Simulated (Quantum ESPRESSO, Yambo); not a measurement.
# AlAs (F-43m): Bethe-Salpeter spectra with Yambo, part 3 of 3

Wanted: excitons and ε₂ of AlAs (F-43m), with cost.

Quantum ESPRESSO 7.5 and Yambo 5.3.0; PBE and many-body steps on it, plane waves. Known limits of the many-body steps: not at the basis limit; exchange with frozen shells missing; no spin-orbit coupling; coarse k mesh; bindings not settled in the k mesh.

So far. Step 10 (Finite momentum (q 3)): The lowest state lies at 3.037 eV.

### Step 12. Bands beyond the database

Level of this step: Bethe-Salpeter equation on PBE with a scissors shift, plane waves, norm-conserving pseudopotentials (Yambo).

File bse10.in:

```
optics
bss
bse
em1s
dipoles
rim_cut
RandQpts= 1000000
RandGvec= 1 RL
Chimod= "HARTREE"
BSKmod= "SEX"
BSEmod= "resonant"
BSSmod= "d"
BSENGexx= 30 Ry
BSENGBlk= 6 Ry
% BSEQptR
 1 | 1 |
%
% BSEBands
 9 | 131 |
%
% BEnRange
 0 | 6 | eV
%
% BDmRange
 0.1 | 0.1 | eV
%
BEnSteps= 121
% BLongDir
 1 | 0 | 0 |
%
% BndsRnXs
 1 | 56 |
%
NGsBlkXs= 6 Ry
% LongDrXs
 1 | 1 | 1 |
%
% KfnQP_E
 1.083 | 1.0 | 1.0 |
%
WRbsWF
```

Started as:

```console
> OMP_NUM_THREADS=1 mpirun -n 8 yambo -F bse10.in -J bse10,bse3_W -C bse10 > bse10.log
```

Log:

```text
 Yambo, version 5.3.0

 [02] CORE Variables Setup
 =========================

  [... cell, symmetries and grids as in the set-up ...]

  [02.05] Energies & Occupations
  ==============================

  [X] === General ===
  [X] Electronic Temperature                        :  0.000000  0.000000 [eV K]
  [X] Bosonic    Temperature                        :  0.000000  0.000000 [eV K]
  [X] Finite Temperature mode                       : no
  [X] El. density                                   :  0.39692E+24 [cm-3]
  [X] Fermi Level                                   :  6.505537 [eV]

  [X] === Gaps and Widths ===
  [X] Conduction Band Min                           :  1.436385 [eV]
  [X] Valence Band Max                              :  0.000000 [eV]
  [X] Filled Bands                                  :   9
  [X] Empty Bands                                   :   10  111
  [X] Direct Gap                                    :  2.044983 [eV]
  [X] Direct Gap localized at k                     :  1
  [X] Indirect Gap                                  :  1.436385 [eV]
  [X] Indirect Gap between kpts                     :   1   7
  [X] Last valence band width                       :  2.822646 [eV]
  [X] 1st conduction band width                     :  2.893489 [eV]

 [03] Transferred momenta grid and indexing
 ==========================================

 IBZ Q-points                                      :   8
 BZ  Q-points                                      :   64

 K/Q-points units:
 rlu = crystal or reduced units; cc = cartesian coordinates; iku = interal k-units

 Q [1]          [rlu]:  0.000000  0.000000  0.000000
 Q [2]          [rlu]:  0.81056E-17  0.81056E-17  0.25000
 Q [3]          [rlu]: -0.16211E-16 -0.16211E-16 -0.50000
[...]
[K+QP] Filled Bands                               :   9
  [K+QP] Empty Bands                                :   10  111
  [K+QP] Direct Gap                                 :  3.127983 [eV]
  [K+QP] Direct Gap localized at k                  :  1
  [K+QP] Indirect Gap                               :  3.127983 [eV]
  [K+QP] Indirect Gap between kpts                  :  1  1
  [K+QP] Last valence band width                    :  2.822646 [eV]
  [K+QP] 1st conduction band width                  :  3.367891 [eV]

  [coarse-grid] Minimum Bare Gap        [ev]:  1.436385
  [coarse-grid] Minimum Gap Correction  [ev]:  1.691598

  Eqp @ K [1]
   -34.457      -34.457      -34.457      -34.446      -34.446      -11.870     -0.76091E-09 -0.35266E-09
    0.00000   3.12798   5.37665   5.37665   5.37665   9.97486  10.12765  10.12765
   12.54386  12.54386  12.54386  15.99395  24.86819  24.86819  24.86819  26.78323
  Eqp @ K [2]
[...]
Eqp @ K [3]
[...]
Eqp @ K [4]
[...]
Eqp @ K [5]
[...]
[... 2 further k-points ...]
  Eqp @ K [8]
[...]
-2.82265   6.49587   7.81272   7.87303   8.23615  12.77179  14.54410  14.76928
   16.17652  18.47695  19.22341  19.97953  19.30823  20.13088  21.15068  21.35811

 [06] Dipoles
 ============

  [06.01] Setup: observables and procedures
  =========================================

  [WARNING] [r,Vnl^pseudo] included in position and velocity dipoles.

  [WARNING] In case H contains other non local terms, these are neglected

 [07] Static Dielectric Matrix
 =============================

 [RD./bse3_W//ndb.em1s]----------------------------------------------------------
  Brillouin Zone Q/K grids (IBZ/BZ)                :    8   64    8   64
  RL vectors                                       :   4279 [WF]
  Coulomb cutoff potential                         : none
  Electronic Temperature                           :  0.000000 [K]
  Bosonic    Temperature                           :  0.000000 [K]
  Static diel. fun.  energies                      : Perdew, Burke & Ernzerhof(X)+Perdew, Burke & Ernzerhof(C)
```

The run stopped with an error.

The fault put into this input: bands beyond the database.

### Step 13. Empty states on the mesh, 6×6×6 mesh, 35 bands

This step: Quantum ESPRESSO 7.5; DFT, PBE, plane waves, norm-conserving pseudopotentials.

File pw.in:

```
&control
  calculation = 'nscf'
  prefix = 'x'
  outdir = 'o'
  pseudo_dir = 'pseudo'
/
&system
  ibrav = 0
  nat = 2
  ntyp = 2
  ecutwfc = 76.0
  nbnd = 35
  force_symmorphic = .true.
/
&electrons
  conv_thr = 1e-9
  electron_maxstep = 80
  diago_full_acc = .true.
  diago_thr_init = 5e-6
/
ATOMIC_SPECIES
  Al 26.982 Al.upf
  As 74.922 As.upf
CELL_PARAMETERS angstrom
  0.0000000000 2.8304000000 2.8304000000
  2.8304000000 0.0000000000 2.8304000000
  2.8304000000 2.8304000000 -0.0000000000
ATOMIC_POSITIONS crystal
  Al 0.0000000000 0.0000000000 0.0000000000
  As 0.2500000000 0.2500000000 0.2500000000
K_POINTS automatic
  6 6 6 0 0 0
```

Started as:

```console
> OMP_NUM_THREADS=1 mpirun -n 8 pw.x -nk 4 -in pw.in > pw.out
```

Log:

```text
[banner, memory and clock lines left out]
Program PWSCF v.7.5 starts

     Atomic positions and unit cell read from directory:
     o/x.save/

     Message from routine setup:
     using ibrav=0 with symmetry is DISCOURAGED, use correct ibrav instead

     bravais-lattice index     =            0
     lattice parameter (alat)  =       7.5642  a.u.
     unit-cell volume          =     306.0343 (a.u.)^3
     number of atoms/cell      =            2
     number of atomic types    =            2
     number of electrons       =        18.00
[...]
42.9204  42.9205  42.9205

          k = 0.1179 0.1179-0.1179 (  3443 PWs)   bands (ev):

[...]
40.8928  40.8928  41.8095

          k = 0.2357 0.2357-0.2357 (  3428 PWs)   bands (ev):

[...]
20.4646  21.9068  21.9068  23.7187  24.2704  24.2704  27.6115  31.6998
    31.6998  31.8117  33.4099  33.4099  34.8781  34.8781  35.0958  37.0380
    39.5229  39.5230  40.1012

          k =-0.3536-0.3536 0.3536 (  3426 PWs)   bands (ev):

     [... further k-points ...]

     highest occupied, lowest unoccupied level (ev):     6.5055    7.9419

     XML data file, pseudopotentials, collected wavefunctions
```

Elapsed: 2.9 s, on 8 MPI ranks; peak memory 0.4 GiB; 22 s of CPU time.

Numbers from this step:

- gap: 1.436 eV
- k of the valence top: 0, 0, 0
- k of the conduction bottom: 0, -0.5, -0.5
- least direct gap: 2.045 eV
- k points computed: 16
- lowest point of the top converged band, above the valence top: 31.90 eV

On this mesh the gap is 1.436 eV.

### Step 14. Conversion and set-up

This step: Yambo 5.3.0; conversion and set-up on PBE, plane waves, norm-conserving pseudopotentials.

Started as:

```console
> (cd o/x.save; p2y > p2y.log; mv SAVE ../..); yambo > setup.log
```

Log:

```text
 Yambo, version 5.3.0

 [02] CORE Variables Setup
 =========================

  [02.01] Unit cells
  ==================

  Cell kind             :  FCC
  Atoms in the cell     :  Al  As
  number of Al atoms    :  1
  number of As atoms    :  1

  List of atomic masses
  Mass of Al    :  26.98200
  Mass of As    :  74.92200

  List of atomic coordinates    : [cc]
  Al1       :  0.000000  0.000000  0.000000  order 1
  As1       :  2.674340  2.674340  2.674340  order 2

  Alat factors          :  5.348681  5.348681  5.348681 [a.u.]
  Direct lattice volume :  306.0343 [a.u.]
[...]
Q [ 1]         [rlu]:  0.000000  0.000000  0.000000
 Q [ 2]         [rlu]: -0.79762E-17  0.59016E-17  0.16667
 Q [ 3]         [rlu]: -0.15952E-16  0.11803E-16  0.33333
[...]
Q [ 8]         [rlu]: -0.16211E-16  0.16667     -0.33333
 Q [ 9]         [rlu]: -0.11803E-16  0.16667     -0.16667
 Q [10]         [rlu]: -0.12963E-16  0.33333      0.33333
     [... 4 further rows ...]
 Q [15]         [rlu]:  0.166667  0.333333 -0.333333
 Q [16]         [rlu]:  0.166667 -0.500000 -0.333333

  [03.01] X indexes
  =================

   [03.01.01] Sigma indexes
   ========================

 [06] Game Over & Game summary
```

### Step 15. k mesh (6×6×6)

This step: Bethe-Salpeter equation on PBE with a scissors shift, plane waves, norm-conserving pseudopotentials.

File bse12.in:

```
optics
bss
bse
em1s
dipoles
rim_cut
RandQpts= 1000000
RandGvec= 1 RL
Chimod= "HARTREE"
BSKmod= "SEX"
BSEmod= "resonant"
BSSmod= "h"
BSENGexx= 30 Ry
BSENGBlk= 4 Ry
% BSEQptR
 1 | 1 |
%
% BSEBands
 7 | 13 |
%
% BEnRange
 0 | 6 | eV
%
% BDmRange
 0.1 | 0.1 | eV
%
BEnSteps= 121
% BLongDir
 1 | 0 | 0 |
%
% BndsRnXs
 1 | 35 |
%
NGsBlkXs= 4 Ry
% LongDrXs
 1 | 1 | 1 |
%
% KfnQP_E
 1.083 | 1.0 | 1.0 |
%
BSHayTrs= -0.02
```

Started as:

```console
> OMP_NUM_THREADS=1 mpirun -n 8 yambo -F bse12.in -J bse12 -C bse12 > bse12.log
```

Log:

```text
 Yambo, version 5.3.0

 [02] CORE Variables Setup
 =========================

  [... cell, symmetries and grids as in the set-up ...]

  [02.05] Energies & Occupations
  ==============================

  [X] === General ===
  [X] Electronic Temperature                        :  0.000000  0.000000 [eV K]
  [X] Bosonic    Temperature                        :  0.000000  0.000000 [eV K]
  [X] Finite Temperature mode                       : no
  [X] El. density                                   :  0.39692E+24 [cm-3]
[...]
[BSE] WF phases found       :  64.99256 [o/o]

   [08.01.06] BSE solver(s) @q1
   ============================

   [08.01.07] Haydock Solver in the optics basis @q1 using the hermitian scheme
   ============================================================================

   Accuracy (requested)      : -0.020000 [o/o]

   [WARNING] [EPS_extend] Possible inaccuracy in the EPS prolungation

   [WARNING] [EPS_extend] Possible inaccuracy in the EPS prolungation

   [WARNING] [EPS_extend] Possible inaccuracy in the EPS prolungation

   [WARNING] [EPS_extend] Possible inaccuracy in the EPS prolungation
   Iterations                :   47

 [11] Game Over & Game summary
```

This step gave:

| Item | Value |
| --- | --- |
| transitions in the window | 2592 |
| direct gap of the transition levels | 3.128 eV |

### Step 16. The runs together

| run | mesh | transitions | broadening (eV) | direct gap (eV) | lowest state (eV) | binding (eV) | mesh cell's term (eV) | tallest peak (eV) | height |
| --- | --- | --- | --- | --- | --- | --- | --- | --- | --- |
| excitons | 4×4×4 | 768 | 0.1 | 3.128 | 2.952 | 0.175 | 0.201 | 3.80 | 93.8 |
| levels from G0W0 | 4×4×4 | 768 | 0.1 | 3.128 | 2.953 | 0.175 | 0.201 | 3.85 | 95.8 |
| triplet (no exchange term) | 4×4×4 | 768 | 0.1 | 3.128 | 2.921 | 0.207 | 0.201 | - | - |
| beyond Tamm-Dancoff | 4×4×4 | 768 | 0.1 | 3.128 | 2.951 | 0.177 | 0.201 | 3.80 | 89.9 |
| finite momentum (q 2) | 4×4×4 | 768 | 0.1 | - | 3.399 | - | - | 5.75 | 15.8 |
| finite momentum (q 3) | 4×4×4 | 768 | 0.1 | - | 3.037 | - | - | - | - |
| RPA with local fields (no direct term) | 4×4×4 | 768 | 0.1 | 3.128 | - | - | - | 5.45 | 64.5 |
| k mesh (6×6×6) | 6×6×6 | 2592 | 0.1 | 3.128 | - | - | - | 4.85 | 57.3 |

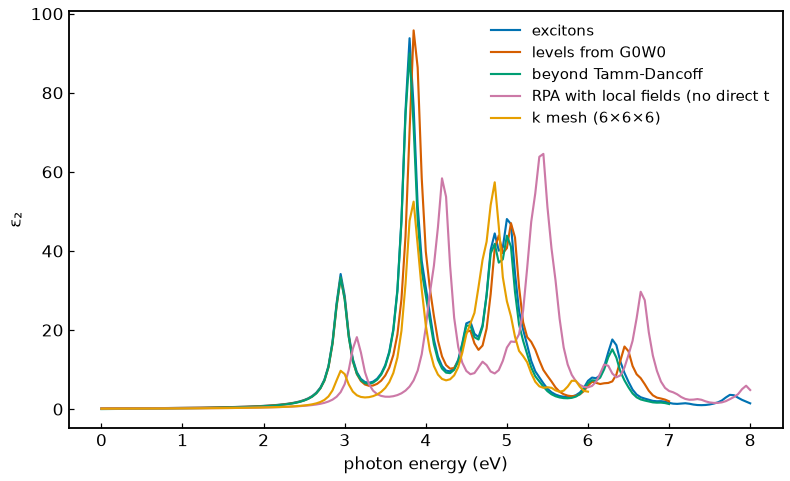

The spectra of the runs.

### Step 17. Summary of results

```
excitons                               : lowest state 2.952 eV (not settled in the k mesh)
levels from G0W0                       : lowest state 2.953 eV (not settled in the k mesh)
triplet (no exchange term)             : lowest state 2.921 eV (not settled in the k mesh)
beyond Tamm-Dancoff                    : lowest state 2.951 eV (not settled in the k mesh)
finite momentum (q 2)                  : lowest state 3.399 eV (not settled in the k mesh)
finite momentum (q 3)                  : lowest state 3.037 eV (not settled in the k mesh)
RPA with local fields (no direct term) : tallest peak 5.5 eV
k mesh (6×6×6)                         : tallest peak 4.8 eV
```

In words: On the 4×4×4 mesh the lowest exciton lies at 2.952 eV, 0.175 eV below the direct gap; one cell of the mesh carries a screened Coulomb term of 0.20 eV, so this binding is not shown settled. Levels from G0W0, against «excitons (4×4×4)»: the lowest state stays within 0.01 eV (keys changed: BEnSteps, BEnRange and KfnQP_E). Triplet (no exchange term), against «excitons (4×4×4)»: the lowest state moves by −0.031 eV (keys changed: BSENGexx, BEnSteps and BEnRange). Triplets are dark. Beyond Tamm-Dancoff, against «excitons (4×4×4)»: the lowest state stays within 0.01 eV (keys changed: BSEmod, BEnSteps and BEnRange). Finite momentum (q 2), against «excitons (4×4×4)»: the lowest state moves by +0.446 eV (keys changed: BSEQptR, BEnSteps and BEnRange). Finite momentum (q 3), against «excitons (4×4×4)»: the lowest state moves by +0.085 eV (keys changed: BSEQptR, BEnSteps and BEnRange). RPA with local fields (no direct term), against «excitons (4×4×4)»: the tallest peak goes from 3.80 eV to 5.45 eV (keys changed: BSKmod, BSSmod and BSHayTrs). k mesh (6×6×6), against «excitons (4×4×4)»: the tallest peak goes from 3.80 eV to 4.85 eV (keys changed: BndsRnXs, NGsBlkXs, BSENGBlk, BSSmod, BEnSteps, BEnRange, BSHayTrs and the mesh). A rigid shift treats all transitions alike. In the G0W0 table the openings from the upper filled bands to the empty bands at the same k run from +0.85 to +1.27 eV (median +1.13), where the shift is +1.08 eV, so peaks stand off by such differences. Lines within a few meV of each other can be one level split by numerical noise, or distinct levels. Screening is static and electronic alone, and only transitions inside the band window count. The 4×4×4 mesh is coarse for this cell, which bears on the long-range parts of exchange and screening. The norm-conserving file of at least one element keeps a d shell over frozen s and p shells of the same row. Exchange with those shells is missing from the self-energy, an error of 0.3 to 0.9 eV in cases checked, whose sign depends on which edge lies on those atoms. The many-body steps are scalar-relativistic: spin-orbit coupling is not in them.

[Paths, hosts, dates, memory and timing lines, banners, echoed tables and standing remarks are left out of the program output.]

[Logs are printed without paths, hosts, clocks, repeated set-up lines and the standing remarks that a program may print on its own settings, such as how far it seeks lower states.]

[Runs of the session that timed out or met a known fault of the program may be left out.]

[Hosts, paths, dates, database ids (printed as entryN), source tags and the programs' standing remarks are cut or masked in the printed files.]
